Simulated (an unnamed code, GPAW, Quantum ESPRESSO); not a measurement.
# Bands by layer and vacuum level of the (111) face of bcc Li (12-atom slab), part 3 of 6

Wanted: the bands by layer, the work function or ionisation potential, and valence spectra of the (111) face of bcc Li (12-atom slab).

unnamed code, Quantum ESPRESSO 7.5 and GPAW 26.7.0; DFT, PBE, plane-wave PAW, default files, scalar-relativistic (the session's first sound run).

So far, work function, upper face (eV): step 3 (relaxation) 2.93; step 4 (layer-resolved bands, DOS and potential) 2.91.

**5. Quantum ESPRESSO: self-consistent run**

This step: DFT, PBE, plane waves, ultrasoft GBRV pseudopotentials, scalar-relativistic (Quantum ESPRESSO 7.5).

The main run's cell is run in Quantum ESPRESSO, with other potentials, to see which digits hang on the program.

scf.in reads:

```
&control
  calculation = 'scf'
  prefix = 'pes'
  outdir = './tmp'
  pseudo_dir = './pp'
  tprnfor = .true.
/
&system
  ibrav = 0
  nat = 12
  ntyp = 1
  ecutwfc = 40.0
  ecutrho = 200.0
  occupations = 'smearing'
  nbnd = 35
  smearing = 'fd'
  degauss = 0.00367
/
&electrons
  conv_thr = 7.2e-08
  mixing_beta = 0.3
  electron_maxstep = 120
  mixing_mode = 'local-TF'
/
ATOMIC_SPECIES
Li 6.9400 li_pbe_v1.4.uspp.F.UPF
CELL_PARAMETERS angstrom
 4.962899654 0.000000000 0.000000000
 2.481449827 4.297997177 0.000000000
 0.000000000 0.000000000 24.143524148
ATOMIC_POSITIONS crystal
Li 0.000000000 -0.000000000 0.727202591
Li 0.333333333 0.333333333 0.680702906
Li 0.666666667 0.666666667 0.649966900
Li -0.000000000 0.000000000 0.605477121
Li 0.333333333 0.333333333 0.562939091
Li 0.666666667 0.666666667 0.520979697
Li 0.000000000 0.000000000 0.479020303
Li 0.333333333 0.333333333 0.437060909
Li 0.666666667 0.666666667 0.394522879
Li 0.000000000 -0.000000000 0.350033100
Li 0.333333333 0.333333333 0.319297094
Li 0.666666667 0.666666667 0.272797409
K_POINTS automatic
12 12 1 0 0 0
```

Command:

```bash
OMP_NUM_THREADS=1 mpirun -n 4 pw.x -nk 4 -in scf.in > scf.out
```

Log:

```text
Program PWSCF v.7.5 starts

     This program is part of the open-source Quantum ESPRESSO suite
     for quantum simulation of materials; please cite
         "P. Giannozzi et al., J. Phys.:Condens. Matter 21 395502 (2009);
         "P. Giannozzi et al., J. Phys.:Condens. Matter 29 465901 (2017);
         "P. Giannozzi et al., J. Chem. Phys. 152 154105 (2020);
          URL
     in publications or presentations arising from this work. More details at

     Parallel version (MPI & OpenMP), running on       4 processor cores
     Number of MPI processes:                 4
     Threads/MPI process:                     1

     MPI processes distributed on     1 nodes
     211615 MiB available memory on the printing compute node when the environment starts

     Current dimensions of program PWSCF are:
     Max number of different atomic species (ntypx) = 10
     Max number of k-points (npk) =  40000
     Max angular momentum in pseudopotentials (lmaxx) =  4
     Message from routine setup:
     using ibrav=0 with symmetry is DISCOURAGED, use correct ibrav instead

     K-points division:     npool     =       4
     Subspace diagonalization in iterative solution of the eigenvalue problem:
     a serial algorithm will be used

     G-vector sticks info
     --------------------
     sticks:   dense  smooth     PW     G-vecs:    dense   smooth      PW
     Sum        1213     955    283               165769   118737   18765

     Using Slab Decomposition

     bravais-lattice index     =            0
     lattice parameter (alat)  =       9.3785  a.u.
     unit-cell volume          =    3475.3527 (a.u.)^3
     number of atoms/cell      =           12
     number of atomic types    =            1
     number of electrons       =        36.00
     number of Kohn-Sham states=           35
     kinetic-energy cutoff     =      40.0000  Ry
     charge density cutoff     =     200.0000  Ry
     scf convergence threshold =      7.2E-08
     mixing beta               =       0.3000
     number of iterations used =            8  local-TF  mixing
     Exchange-correlation=  SLA  PW   PBX  PBC
                           (   1   4   3   4   0   0   0)

     celldm(1)=   9.378521  celldm(2)=   0.000000  celldm(3)=   0.000000
     celldm(4)=   0.000000  celldm(5)=   0.000000  celldm(6)=   0.000000

     crystal axes: (cart. coord. in units of alat)
               a(1) = (   1.000000   0.000000   0.000000 )
               a(2) = (   0.500000   0.866025   0.000000 )
               a(3) = (   0.000000   0.000000   4.864802 )

     reciprocal axes: (cart. coord. in units 2 pi/alat)
               b(1) = (  1.000000 -0.577350  0.000000 )
               b(2) = (  0.000000  1.154701  0.000000 )
               b(3) = (  0.000000  0.000000  0.205558 )

     PseudoPot. # 1 for Li read from file:
     ./pp/li_pbe_v1.4.uspp.F.UPF
     Pseudo is Ultrasoft, Zval =  3.0
     Generated by new atomic code, or converted to UPF format
     Using radial grid of  751 points,  5 beta functions with:
                l(1) =   0
                l(2) =   0
                l(3) =   0
                l(4) =   1
                l(5) =   1
     Q(r) pseudized with 10 coefficients,  rinner =    1.150   1.150   1.150

     atomic species   valence    mass     pseudopotential
     Li                3.00     6.94000     Li( 1.00)

     12 Sym. Ops., with inversion, found ( 6 have fractional translation)

   Cartesian axes

     site n.     atom                  positions (alat units)
         1        Li     tau(   1) = (   0.0000000   0.0000000   3.5376966  )
         2        Li     tau(   2) = (   0.5000000   0.2886751   3.3114849  )
         3        Li     tau(   3) = (   1.0000000   0.5773503   3.1619603  )
         4        Li     tau(   4) = (   0.0000000   0.0000000   2.9455263  )
         5        Li     tau(   5) = (   0.5000000   0.2886751   2.7385872  )
         6        Li     tau(   6) = (   1.0000000   0.5773503   2.5344631  )
         7        Li     tau(   7) = (   0.0000000   0.0000000   2.3303389  )
         8        Li     tau(   8) = (   0.5000000   0.2886751   2.1262148  )
         9        Li     tau(   9) = (   1.0000000   0.5773503   1.9192757  )
        10        Li     tau(  10) = (   0.0000000   0.0000000   1.7028417  )
        11        Li     tau(  11) = (   0.5000000   0.2886751   1.5533171  )
        12        Li     tau(  12) = (   1.0000000   0.5773503   1.3271054  )

     number of k points=    19  Fermi-Dirac smearing, width (Ry)=  0.0037
                       cart. coord. in units 2pi/alat
        k(    1) = (   0.0000000   0.0000000   0.0000000), wk =   0.0138889
        k(    2) = (   0.0000000   0.0962250   0.0000000), wk =   0.0833333
        k(    3) = (   0.0000000   0.1924501   0.0000000), wk =   0.0833333
        k(    4) = (   0.0000000   0.2886751   0.0000000), wk =   0.0833333
        k(    5) = (   0.0000000   0.3849002   0.0000000), wk =   0.0833333
        k(    6) = (   0.0000000   0.4811252   0.0000000), wk =   0.0833333
        k(    7) = (   0.0000000  -0.5773503   0.0000000), wk =   0.0416667
        k(    8) = (   0.0833333   0.1443376   0.0000000), wk =   0.0833333
        k(    9) = (   0.0833333   0.2405626   0.0000000), wk =   0.1666667
        k(   10) = (   0.0833333   0.3367877   0.0000000), wk =   0.1666667
        k(   11) = (   0.0833333   0.4330127   0.0000000), wk =   0.1666667
        k(   12) = (   0.0833333  -0.6254628   0.0000000), wk =   0.1666667
        k(   13) = (   0.1666667   0.2886751   0.0000000), wk =   0.0833333
        k(   14) = (   0.1666667   0.3849002   0.0000000), wk =   0.1666667
        k(   15) = (   0.1666667  -0.6735753   0.0000000), wk =   0.1666667
        k(   16) = (   0.1666667  -0.5773503   0.0000000), wk =   0.0833333
        k(   17) = (   0.2500000  -0.7216878   0.0000000), wk =   0.0833333
        k(   18) = (   0.2500000  -0.6254628   0.0000000), wk =   0.1666667
        k(   19) = (   0.3333333  -0.5773503   0.0000000), wk =   0.0277778

     Dense  grid:   165769 G-vectors     FFT dimensions: (  45,  45, 216)

     Smooth grid:   118737 G-vectors     FFT dimensions: (  45,  45, 192)

     Initial potential from superposition of free atoms

     starting charge      30.5911, renormalised to      36.0000

     negative rho (up, down):  1.540E-04 0.000E+00
     Starting wfcs are   60 randomized atomic wfcs

[...]
estimated scf accuracy    <       0.00009233 Ry

     iteration #  9     ecut=    40.00 Ry     beta= 0.30
     Davidson diagonalization with overlap
     ethr =  2.56E-07,  avg # of iterations =  1.9

     total energy              =    -173.56046706 Ry
     estimated scf accuracy    <       0.00004140 Ry

     iteration # 10     ecut=    40.00 Ry     beta= 0.30
     Davidson diagonalization with overlap
     ethr =  1.15E-07,  avg # of iterations =  1.9

     total energy              =    -173.56047286 Ry
     estimated scf accuracy    <       0.00000731 Ry

     iteration # 11     ecut=    40.00 Ry     beta= 0.30
     Davidson diagonalization with overlap
     ethr =  2.03E-08,  avg # of iterations =  4.5

     total energy              =    -173.56047507 Ry
     estimated scf accuracy    <       0.00000143 Ry

     iteration # 12     ecut=    40.00 Ry     beta= 0.30
     Davidson diagonalization with overlap
     ethr =  3.99E-09,  avg # of iterations =  2.1

     negative rho (up, down):  2.807E-07 0.000E+00

     total energy              =    -173.56047583 Ry
     estimated scf accuracy    <       0.00000041 Ry

     iteration # 13     ecut=    40.00 Ry     beta= 0.30
     Davidson diagonalization with overlap
     ethr =  1.14E-09,  avg # of iterations =  3.8

     negative rho (up, down):  7.271E-07 0.000E+00

     total energy              =    -173.56047591 Ry
     estimated scf accuracy    <       0.00000007 Ry

     iteration # 14     ecut=    40.00 Ry     beta= 0.30
     Davidson diagonalization with overlap
     ethr =  2.01E-10,  avg # of iterations =  3.6

     negative rho (up, down):  7.598E-07 0.000E+00

     End of self-consistent calculation

          k = 0.0000 0.0000 0.0000 ( 14875 PWs)   bands (ev):

   -48.5957 -48.5957 -47.8400 -47.8400 -47.6084 -47.6083 -47.6008 -47.5959
   -47.5867 -47.5790 -47.4764 -47.4763  -4.3247  -3.9197  -3.1684  -2.2319
    -1.2591  -0.1719   0.8077   1.3665   1.3665   1.4689   1.4689   1.7981
     1.7981   1.8388   1.9195   1.9569   1.9569   2.7391   2.7391   2.8570
     2.8570   3.2821   3.5815

          k = 0.0000 0.0962 0.0000 ( 14917 PWs)   bands (ev):

   -48.5957 -48.5957 -47.8400 -47.8400 -47.6084 -47.6082 -47.6007 -47.5959
   -47.5867 -47.5792 -47.4764 -47.4764  -4.2819  -3.8769  -3.1252  -2.1874
    -1.2156  -0.1364   0.6846   0.8140   0.8183   1.1357   1.2666   1.8151
     1.8994   1.9649   2.1250   2.1526   2.2003   2.4545   2.6231   3.1168
     3.3235   3.4152   3.4878

          k = 0.0000 0.1925 0.0000 ( 14901 PWs)   bands (ev):

   -48.5957 -48.5957 -47.8400 -47.8400 -47.6083 -47.6082 -47.6002 -47.5957
   -47.5867 -47.5797 -47.4764 -47.4764  -4.1535  -3.7487  -2.9956  -2.0542
    -1.0871  -0.1239  -0.0252   0.2896   0.3178   0.7780   0.8984   1.3030
     1.7183   1.9017   2.1164   2.2010   2.6152   2.6776   2.9193   3.0812
     3.3997   3.4022   3.6124

          k = 0.0000 0.2887 0.0000 ( 14870 PWs)   bands (ev):

   -48.5957 -48.5957 -47.8400 -47.8400 -47.6083 -47.6082 -47.5996 -47.5955
   -47.5867 -47.5805 -47.4765 -47.4765  -3.9393  -3.5349  -2.7799  -1.8341
    -0.8979  -0.8613  -0.4783  -0.0696   0.0058   0.3940   0.5172   1.1875
     1.3433   1.6272   2.0847   2.3013   2.5092   2.6820   2.6987   3.0993
     3.3661   3.6854   3.9013

          k = 0.0000 0.3849 0.0000 ( 14838 PWs)   bands (ev):

[...]
3.1955   3.4879   3.8537

          k = 0.0000 0.4811 0.0000 ( 14820 PWs)   bands (ev):

[...]
3.3459   3.5502   3.7235

          k = 0.0000-0.5774 0.0000 ( 14826 PWs)   bands (ev):

[...]
3.2536   3.6702   3.6777

          k = 0.0833 0.1443 0.0000 ( 14919 PWs)   bands (ev):

[...]
2.9655   3.5903   3.6606

          k = 0.0833 0.2406 0.0000 ( 14887 PWs)   bands (ev):

[...]
3.3568   3.5918   3.6493

          k = 0.0833 0.3368 0.0000 ( 14848 PWs)   bands (ev):

[...]
3.4650   3.5745   3.9254

          k = 0.0833 0.4330 0.0000 ( 14817 PWs)   bands (ev):

[...]
3.3596   3.4374   3.6857

          k = 0.0833-0.6255 0.0000 ( 14815 PWs)   bands (ev):

[...]
3.3216   3.5335   3.8867

          k = 0.1667 0.2887 0.0000 ( 14861 PWs)   bands (ev):

[...]
3.2808   3.5612   3.6915

          k = 0.1667 0.3849 0.0000 ( 14840 PWs)   bands (ev):

[...]
3.4830   3.7442   4.0223

          k = 0.1667-0.6736 0.0000 ( 14817 PWs)   bands (ev):

[...]
3.5638   3.7110   3.8057

          k = 0.1667-0.5774 0.0000 ( 14802 PWs)   bands (ev):

[...]
3.5153   3.8682   3.8853

          k = 0.2500-0.7217 0.0000 ( 14825 PWs)   bands (ev):

[...]
3.5908   4.0429   4.0826

          k = 0.2500-0.6255 0.0000 ( 14848 PWs)   bands (ev):

   -48.5957 -48.5957 -47.8399 -47.8399 -47.6082 -47.6082 -47.5981 -47.5950
   -47.5854 -47.5838 -47.4767 -47.4767  -2.7465  -2.3513  -2.2364  -1.8568
    -1.7525  -1.5782  -1.3443  -1.0662  -0.6688  -0.5379  -0.1808   0.3095
     0.4579   1.3554   1.4964   2.5969   2.8756   3.1313   3.4208   3.7003
     3.8993   4.0361   4.0900

          k = 0.3333-0.5774 0.0000 ( 14826 PWs)   bands (ev):

   -48.5957 -48.5957 -47.8399 -47.8399 -47.6082 -47.6082 -47.5981 -47.5949
   -47.5846 -47.5846 -47.4767 -47.4767  -2.2917  -2.2899  -2.2899  -1.8883
    -1.8883  -1.8734  -1.1199  -1.1199  -1.0824  -0.2617  -0.2617   0.0693
     0.4353   1.3934   1.3934   2.7203   2.7203   3.1831   3.6518   3.6519
     3.7403   4.3975   4.5930

     the Fermi energy is    -0.9780 ev

!    total energy              =    -173.56047587 Ry
     estimated scf accuracy    <       0.00000003 Ry
     smearing contrib. (-TS)   =      -0.00351628 Ry
     internal energy E=F+TS    =    -173.55695960 Ry

     The total energy is F=E-TS. E is the sum of the following terms:
     one-electron contribution =    -530.56384577 Ry
     hartree contribution      =     248.03537297 Ry
     xc contribution           =     -40.29692877 Ry
     ewald contribution        =     149.26844197 Ry

     convergence has been achieved in  14 iterations

     Forces acting on atoms (cartesian axes, Ry/au):

     atom    1 type  1   force =    -0.00000000   -0.00000000   -0.00075940
     atom    2 type  1   force =    -0.00000000   -0.00000000   -0.00033189
     atom    3 type  1   force =     0.00000000   -0.00000000   -0.00028915
     atom    4 type  1   force =     0.00000000    0.00000000    0.00018530
     atom    5 type  1   force =     0.00000000   -0.00000000   -0.00398211
     atom    6 type  1   force =     0.00000000    0.00000000    0.00175811
     atom    7 type  1   force =     0.00000000   -0.00000000   -0.00175811
     atom    8 type  1   force =    -0.00000000    0.00000000    0.00398211
     atom    9 type  1   force =    -0.00000000    0.00000000   -0.00018530
     atom   10 type  1   force =    -0.00000000    0.00000000    0.00028915
     atom   11 type  1   force =     0.00000000    0.00000000    0.00033189
     atom   12 type  1   force =     0.00000000    0.00000000    0.00075940

     Total force =     0.006285     Total SCF correction =     0.000051

     XML data file, charge density, pseudopotentials, collected wavefunctions

     Called by init_run:

     Called by electrons:

     Called by c_bands:

     Called by *egterg:

     Called by h_psi:

     General routines

     Parallel routines

=------------------------------------------------------------------------------=
   JOB DONE.
=------------------------------------------------------------------------------=
```

Numbers from this step:

```yaml
free_energy: -2361.4106 eV
fermi_energy: -0.9780 eV
```

**6. Quantum ESPRESSO: planar potential**

pp.x writes the bare plus Hartree potential and average.x takes its planar mean, whose flat part in the vacuum is the vacuum level.

pp.in reads:

```
&inputpp
  prefix = 'pes'
  outdir = './tmp'
  filplot = 'v.dat'
  plot_num = 11
/
```

average.in reads:

```
1
v.dat
1.0
400
3
3.779
```

Command:

```bash
OMP_NUM_THREADS=1 pp.x -in pp.in > pp.out
OMP_NUM_THREADS=1 average.x < average.in > average.out
```

Log:

```text
[banner, memory and clock lines left out]
Program POST-PROC v.7.5 starts

          URL

     ./tmp/pes.save/

     IMPORTANT: XC functional enforced from input :
     Exchange-correlation= PBE
                           (   1   4   3   4   0   0   0)
     Any further DFT definition will be discarded
     Please, verify this is what you really want

     G-vector sticks info

     negative rho (up, down):  7.598E-07 0.000E+00

     Calling punch_plot, plot_num =  11
     Writing data to file  v.dat
     Message from routine chdens:
     namelist plot not found or invalid, exiting
```

Numbers from this step:

| Property | Result |
| --- | --- |
| work function, upper face | 2.909 eV |
| work function, lower face | 2.909 eV |

From the Fermi level. Table of planar mean, electrostatic potential by z:

| z (Å) | planar mean, electrostatic potential (eV) |
| --- | --- |
| 0.0 | 2.91 |
| 2.5 | 2.91 |
| 5.0 | 2.58 |
| 7.5 | -0.372 |
| 10.0 | 0.0137 |
| 12.5 | -0.0847 |
| 15.0 | 0.00561 |
| 17.5 | -0.00947 |
| 20.0 | 2.84 |
| 22.5 | 2.91 |

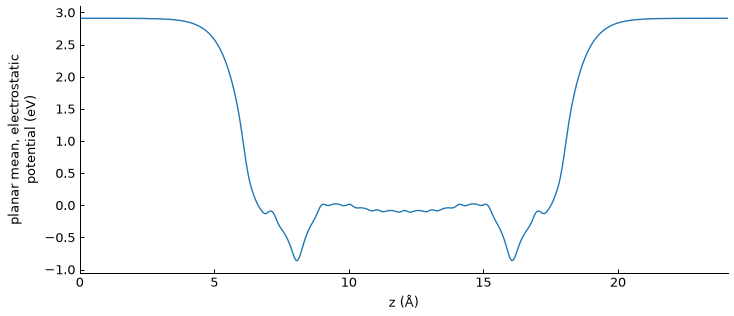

Planar mean, electrostatic potential against z.

[end of part 3 of 6]

[Logs are printed without paths, hosts, clocks, repeated set-up lines and the standing remarks that a program may print on its own settings, such as how far it seeks lower states.]

[Hosts, paths, dates, database ids (printed as entryN), source tags and the programs' standing remarks are cut or masked in the printed files.]

[Maps of the electrostatic potential energy from the unnamed code leave out the sawtooth potential of an applied field or a dipole correction, so their vacuum need not be flat; work functions include it.]
